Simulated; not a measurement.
Run report: C3H4Si, geometry relaxation

The run: geometry relaxation of C3H4Si. Method and program: RKS PBE0-D4/def2-TZVP.

Figures and captions count atoms from 1; the log counts them from 0 in places.

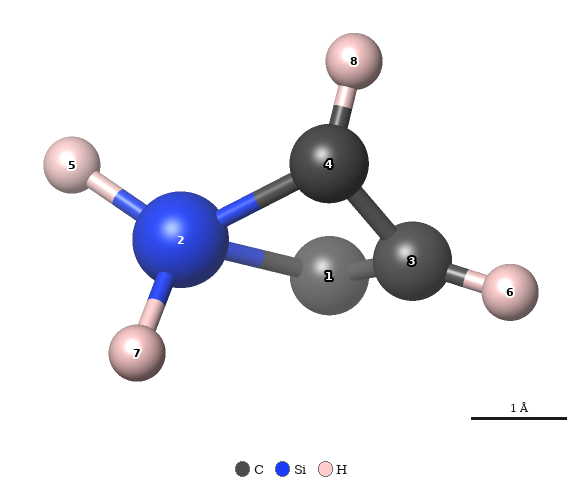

The input geometry (ball-and-stick view, seen on its broad side; atoms are numbered from 1 in the order of the input). Bond lengths as drawn: C–C 1.36 to 1.45 Å, C–H 1.10 to 1.11 Å, C–Si 1.84 to 1.91 Å and H–Si 1.49 to 1.50 Å.

Input file
```yaml
crystal:
  periodic: [false, false, false]
  atoms:
    - {symbol: C, position_ang: [0.026869, 1.129637, 0.505584]}
    - {symbol: Si, position_ang: [-0.464625, 0.222333, -1.096598]}
    - {symbol: C, position_ang: [0.825730, 0.134477, 0.985792]}
    - {symbol: C, position_ang: [-0.073249, -0.821512, 0.367510]}
    - {symbol: H, position_ang: [-1.849191, 0.312154, -1.666729]}
    - {symbol: H, position_ang: [1.646889, 0.063213, 1.716182]}
    - {symbol: H, position_ang: [0.590975, 0.344102, -2.146137]}
    - {symbol: H, position_ang: [-0.785863, -1.417830, 0.973817]}
basis:
  gaussian: {orbitals: def2-TZVP}
hamiltonian: {xc: pbe0, dispersion: d4}
relax: {f_tol: 0.005, max_steps: 200}
```

Launch command:
```bash
dft run in.yaml --threads 2 --pin off --events-out ev --progress --plain --max-ram 4352MiB
```

Output
```
Functional definition: PBE0
  name "PBE0"
  cite "Adamo & Barone, J. Chem. Phys. 110, 6158 (1999) doi:10.1063/1.478522"
  cite "Perdew, Burke & Ernzerhof, Phys. Rev. Lett. 77, 3865 (1996) doi:10.1103/PhysRevLett.77.3865"
  parent pbe
  parameter a = 0.25
  parameter kappa = 0.804
  parameter beta = 0.06672455060314922
  exchange = (1 - a)*pbe_x(kappa = kappa, mu = beta*pi^2/3) + a*exact_x
  correlation = pbe_c(beta = beta)
984 factors; their error is unknown
mean field evaluation 1: about -11037.4922 eV, gradient 4.8e1 eV
mean field evaluation 2: about -11031.1537 eV, gradient 6.6e1 eV
mean field evaluation 4: about -11043.1789 eV, gradient 1.0e1 eV
mean field evaluation 8: about -11043.4343 eV, gradient 1.4e-1 eV
mean field evaluation 16: about -11043.4634 eV, gradient 2.8e-4 eV
mean field -11043.46343783 eV, -405.8397958119 hartree, gradient 1.6e-5 eV, S^2 0.000000; 0 other end points of the search recorded, 0 dependent functions left out
the calculation of the forces begins
reference -11043.46346795 eV, -405.8397969187 hartree; 18, 18 occupied and 136, 136 virtual orbitals, 984 factors
relax step   1: F+E_penalty+E_count = -11043.60097389 eV  Δ(F+E_penalty+E_count) = +0.000e0 eV  max|allowed force component| = 8.647e-1 eV/Å  Δτ_max = 0.0000 Å  (30 SCF iters, accepted)
these checks for a lower state are left out or cut short: starts, cluster_reference, orbital_swaps, neighbouring_geometries, increment
984 factors; their error is unknown
mean field -11043.50226061 eV, -405.8412225226 hartree, gradient 2.6e-5 eV, S^2 0.000000; 0 other end points of the search recorded, 0 dependent functions left out
the calculation of the forces begins
reference -11043.50229057 eV, -405.8412236239 hartree; 18, 18 occupied and 136, 136 virtual orbitals, 984 factors
relax step   2: F+E_penalty+E_count = -11043.63923478 eV  Δ(F+E_penalty+E_count) = -3.826e-2 eV  max|allowed force component| = 3.536e-1 eV/Å  Δτ_max = 0.0272 Å  (33 SCF iters, accepted)
these checks for a lower state are left out or cut short: starts, cluster_reference, orbital_swaps, neighbouring_geometries, increment
984 factors; their error is unknown
mean field evaluation 32: about -11043.5097 eV, gradient 2.6e-5 eV
mean field -11043.50967329 eV, -405.8414949336 hartree, gradient 2.6e-5 eV, S^2 0.000000; 0 other end points of the search recorded, 0 dependent functions left out
the calculation of the forces begins
reference -11043.50970316 eV, -405.8414960313 hartree; 18, 18 occupied and 136, 136 virtual orbitals, 984 factors
relax step   3: F+E_penalty+E_count = -11043.64604455 eV  Δ(F+E_penalty+E_count) = -6.810e-3 eV  max|allowed force component| = 8.413e-2 eV/Å  Δτ_max = 0.0169 Å  (34 SCF iters, accepted)
these checks for a lower state are left out or cut short: starts, cluster_reference, orbital_swaps, neighbouring_geometries, increment
984 factors; their error is unknown
mean field -11043.51051847 eV, -405.8415259935 hartree, gradient 2.6e-5 eV, S^2 0.000000; 0 other end points of the search recorded, 0 dependent functions left out
the calculation of the forces begins
reference -11043.51054832 eV, -405.8415270904 hartree; 18, 18 occupied and 136, 136 virtual orbitals, 984 factors
relax step   4: F+E_penalty+E_count = -11043.64661479 eV  Δ(F+E_penalty+E_count) = -5.702e-4 eV  max|allowed force component| = 5.244e-2 eV/Å  Δτ_max = 0.0072 Å  (34 SCF iters, accepted)
these checks for a lower state are left out or cut short: starts, cluster_reference, orbital_swaps, neighbouring_geometries, increment
984 factors; their error is unknown
mean field -11043.51082038 eV, -405.8415370886 hartree, gradient 2.6e-5 eV, S^2 0.000000; 0 other end points of the search recorded, 0 dependent functions left out
the calculation of the forces begins
reference -11043.51085023 eV, -405.8415381854 hartree; 18, 18 occupied and 136, 136 virtual orbitals, 984 factors
relax step   5: F+E_penalty+E_count = -11043.64680127 eV  Δ(F+E_penalty+E_count) = -1.865e-4 eV  max|allowed force component| = 1.493e-2 eV/Å  Δτ_max = 0.0043 Å  (35 SCF iters, accepted)
these checks for a lower state are left out or cut short: starts, cluster_reference, orbital_swaps, neighbouring_geometries, increment
984 factors; their error is unknown
mean field -11043.51082518 eV, -405.8415372647 hartree, gradient 2.6e-5 eV, S^2 0.000000; 0 other end points of the search recorded, 0 dependent functions left out
the calculation of the forces begins
reference -11043.51085502 eV, -405.8415383614 hartree; 18, 18 occupied and 136, 136 virtual orbitals, 984 factors
relax step   6: F+E_penalty+E_count = -11043.64680285 eV  Δ(F+E_penalty+E_count) = -1.574e-6 eV  max|allowed force component| = 1.572e-2 eV/Å  Δτ_max = 0.0017 Å  (35 SCF iters, accepted)
these checks for a lower state are left out or cut short: starts, cluster_reference, orbital_swaps, neighbouring_geometries, increment
984 factors; their error is unknown
mean field -11043.51088886 eV, -405.8415396050 hartree, gradient 2.6e-5 eV, S^2 0.000000; 0 other end points of the search recorded, 0 dependent functions left out
the calculation of the forces begins
reference -11043.51091870 eV, -405.8415407018 hartree; 18, 18 occupied and 136, 136 virtual orbitals, 984 factors
relax step   7: F+E_penalty+E_count = -11043.64684041 eV  Δ(F+E_penalty+E_count) = -3.757e-5 eV  max|allowed force component| = 7.638e-3 eV/Å  Δτ_max = 0.0020 Å  (34 SCF iters, accepted)
these checks for a lower state are left out or cut short: starts, cluster_reference, orbital_swaps, neighbouring_geometries, increment
984 factors; their error is unknown
mean field evaluation 64: about -11043.5107 eV, gradient 4.1e-1 eV
mean field -11043.51091750 eV, -405.8415406577 hartree, gradient 2.6e-5 eV, S^2 0.000000; 0 other end points of the search recorded, 0 dependent functions left out
the calculation of the forces begins
reference -11043.51094735 eV, -405.8415417545 hartree; 18, 18 occupied and 136, 136 virtual orbitals, 984 factors
relax step   8: F+E_penalty+E_count = -11043.64685837 eV  Δ(F+E_penalty+E_count) = -1.796e-5 eV  max|allowed force component| = 4.549e-3 eV/Å  Δτ_max = 0.0024 Å  (34 SCF iters, accepted)
```

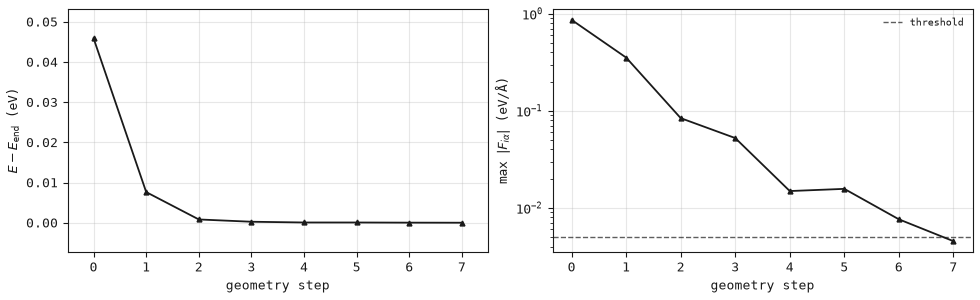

Progress of the relaxation, step by step (the first geometry is step 0 here and step 1 in the log).

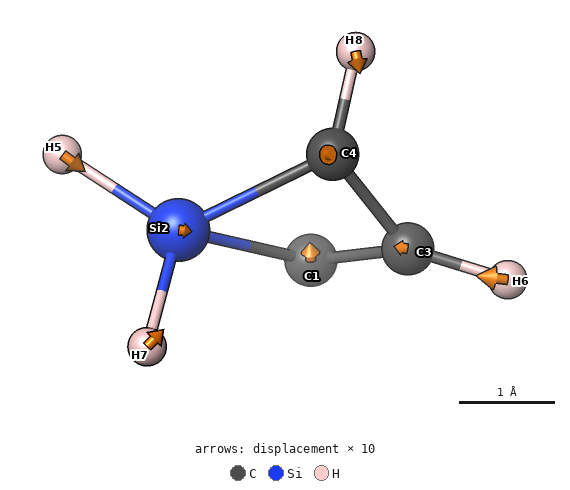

The starting structure with the displacements as orange arrows, magnified 10 times (ball-and-stick view, seen on its broad side). The two geometries are laid on each other by the best rigid fit. Over 7 geometry steps the energy falls by 0.046 eV. Largest force component: 0.86 eV/Å at the start, 0.0045 eV/Å at the end. The atom that moves furthest after the best rigid fit is H6 (0.036 Å). By element the largest moves are H 0.036 Å, C 0.025 Å, Si 0.015 Å. Distances before and after: Si2–C4 1.840 → 1.813 Å, C1–Si2 1.906 → 1.882 Å, C4–H8 1.110 → 1.090 Å, C3–H6 1.101 → 1.083 Å. (Atoms are counted from 1 in the order of the input.)

```
984 factors; their error is unknown
mean field -11043.51091750 eV, -405.8415406577 hartree, gradient 2.6e-5 eV, S^2 0.000000; 1 other end points of the search recorded, 0 dependent functions left out
the calculation of the forces begins
reference -11043.51094735 eV, -405.8415417545 hartree; 18, 18 occupied and 136, 136 virtual orbitals, 984 factors
Total energy: -11043.64688822 eV, -405.8465374892 hartree
Atom 0 at     0.015804     1.109936     0.506564 Å, force     0.002689    -0.004403     0.001337 eV/Å
Atom 1 at    -0.455917     0.221343    -1.084056 Å, force     0.000367    -0.001700    -0.000275 eV/Å
Atom 2 at     0.816282     0.134560     0.973024 Å, force    -0.003916     0.003144    -0.002078 eV/Å
Atom 3 at    -0.087131    -0.800988     0.366890 Å, force     0.004549     0.001285     0.001986 eV/Å
Atom 4 at    -1.821836     0.317610    -1.652247 Å, force     0.001023     0.000662     0.000444 eV/Å
Atom 5 at     1.627919     0.062188     1.685880 Å, force    -0.002052    -0.000896    -0.000986 eV/Å
Atom 6 at     0.585409     0.331542    -2.123615 Å, force    -0.001732     0.000586     0.000195 eV/Å
Atom 7 at    -0.762995    -1.409616     0.966981 Å, force    -0.000928     0.001323    -0.000623 eV/Å
Dipole moment:     0.059056    -0.282943    -0.089515 e Å
```

Trajectory as extended XYZ (Å, eV, eV/Å), 8 frames, from step=1 to step=8
```
8
Properties=species:S:1:pos:R:3:forces:R:3 step=1 energy=-11043.60097
C     0.0269    1.1296    0.5056    0.4177  -0.8647   0.0595
Si   -0.4646    0.2223   -1.0966    0.2318  -0.0740   0.3636
C     0.8257    0.1345    0.9858   -0.3768   0.2404  -0.2099
C    -0.0732   -0.8215    0.3675   -0.2643   0.4314   0.1670
H    -1.8492    0.3122   -1.6667    0.2900  -0.0159   0.1211
H     1.6469    0.0632    1.7162   -0.4999   0.0388  -0.4023
H     0.5910    0.3441   -2.1461   -0.2521  -0.0443   0.2118
H    -0.7859   -1.4178    0.9738    0.4537   0.2883  -0.3107
8
Properties=species:S:1:pos:R:3:forces:R:3 step=2 energy=-11043.63924
C     0.0290    1.1244    0.5049    0.0792  -0.3536  -0.0714
Si   -0.4594    0.2240   -1.0898    0.1266  -0.0460   0.2508
C     0.8202    0.1356    0.9760   -0.1473   0.0274  -0.0464
C    -0.0755   -0.8131    0.3644   -0.1100   0.2897   0.0058
H    -1.8319    0.3175   -1.6529    0.0655  -0.0026   0.0276
H     1.6211    0.0615    1.7077   -0.1077   0.0099  -0.1222
H     0.5798    0.3312   -2.1376   -0.0590  -0.0069   0.0520
H    -0.7657   -1.4145    0.9666    0.1526   0.0820  -0.0962
8
Properties=species:S:1:pos:R:3:forces:R:3 step=3 energy=-11043.64604
C     0.0234    1.1188    0.5043   -0.0536  -0.0624  -0.0323
Si   -0.4557    0.2234   -1.0836    0.0200  -0.0071   0.0440
C     0.8128    0.1353    0.9737    0.0710  -0.0040   0.0081
C    -0.0832   -0.8048    0.3656   -0.0381   0.0841  -0.0296
H    -1.8223    0.3188   -1.6486   -0.0122   0.0028  -0.0096
H     1.6200    0.0613    1.6908    0.0127  -0.0004   0.0152
H     0.5814    0.3276   -2.1270    0.0104   0.0029  -0.0081
H    -0.7590   -1.4138    0.9643   -0.0102  -0.0159   0.0123
8
Properties=species:S:1:pos:R:3:forces:R:3 step=4 energy=-11043.64661
C     0.0182    1.1144    0.5063   -0.0170  -0.0212  -0.0252
Si   -0.4556    0.2227   -1.0830   -0.0100  -0.0023  -0.0023
C     0.8158    0.1347    0.9698    0.0159  -0.0048   0.0524
C    -0.0863   -0.8025    0.3667   -0.0042   0.0388  -0.0234
H    -1.8211    0.3187   -1.6512   -0.0068   0.0017  -0.0035
H     1.6226    0.0613    1.6876    0.0214  -0.0023  -0.0006
H     0.5838    0.3294   -2.1242    0.0071   0.0005  -0.0051
H    -0.7599   -1.4122    0.9674   -0.0064  -0.0104   0.0077
8
Properties=species:S:1:pos:R:3:forces:R:3 step=5 energy=-11043.64680
C     0.0162    1.1124    0.5066    0.0009  -0.0122   0.0034
Si   -0.4560    0.2224   -1.0831   -0.0069  -0.0007  -0.0149
C     0.8156    0.1347    0.9717    0.0048   0.0121   0.0130
C    -0.0879   -0.8006    0.3674    0.0054  -0.0038  -0.0039
H    -1.8213    0.3192   -1.6531    0.0003   0.0004   0.0027
H     1.6264    0.0618    1.6855    0.0009  -0.0012  -0.0026
H     0.5850    0.3295   -2.1232    0.0009   0.0013   0.0006
H    -0.7604   -1.4128    0.9676   -0.0064   0.0042   0.0018
8
Properties=species:S:1:pos:R:3:forces:R:3 step=6 energy=-11043.64680
C     0.0156    1.1120    0.5065    0.0026  -0.0157  -0.0003
Si   -0.4561    0.2210   -1.0834   -0.0043   0.0123  -0.0066
C     0.8156    0.1351    0.9720   -0.0006   0.0084   0.0082
C    -0.0875   -0.8009    0.3678    0.0028  -0.0041  -0.0068
H    -1.8211    0.3209   -1.6530   -0.0025  -0.0053   0.0015
H     1.6266    0.0624    1.6854    0.0032  -0.0004   0.0006
H     0.5849    0.3292   -2.1232    0.0034  -0.0001  -0.0012
H    -0.7604   -1.4131    0.9673   -0.0047   0.0049   0.0046
8
Properties=species:S:1:pos:R:3:forces:R:3 step=7 energy=-11043.64684
C     0.0155    1.1110    0.5068    0.0012  -0.0076  -0.0025
Si   -0.4560    0.2214   -1.0838   -0.0022   0.0025  -0.0001
C     0.8158    0.1347    0.9724    0.0041   0.0065   0.0076
C    -0.0876   -0.8008    0.3675    0.0008  -0.0047  -0.0051
H    -1.8215    0.3191   -1.6528    0.0015  -0.0016   0.0014
H     1.6276    0.0623    1.6852   -0.0025  -0.0006  -0.0019
H     0.5855    0.3304   -2.1233   -0.0013   0.0005   0.0011
H    -0.7617   -1.4115    0.9674   -0.0015   0.0051  -0.0004
8
Properties=species:S:1:pos:R:3:forces:R:3 step=8 energy=-11043.64686
C     0.0158    1.1099    0.5066    0.0027  -0.0044   0.0013
Si   -0.4559    0.2213   -1.0841    0.0004  -0.0017  -0.0003
C     0.8163    0.1346    0.9730   -0.0039   0.0031  -0.0021
C    -0.0871   -0.8010    0.3669    0.0045   0.0013   0.0020
H    -1.8218    0.3176   -1.6522    0.0010   0.0007   0.0004
H     1.6279    0.0622    1.6859   -0.0021  -0.0009  -0.0010
H     0.5854    0.3315   -2.1236   -0.0017   0.0006   0.0002
H    -0.7630   -1.4096    0.9670   -0.0009   0.0013  -0.0006
```

Results in brief

```tsv
quantity	value
outcome	converged
total energy	−11043.6469 eV
mean-field energy	−11043.5109 eV
dispersion energy	−0.1359 eV
SCF solution under orbital rotations	stable
largest force (length of the vector) at the end	0.005 eV/Å
dipole moment	1.45 D
hardware	2 threads of Arm Neoverse V1, 23 GiB of memory available, shared host
wall time	30 s (CPU time 56 s)
peak memory	0.39 GiB
```
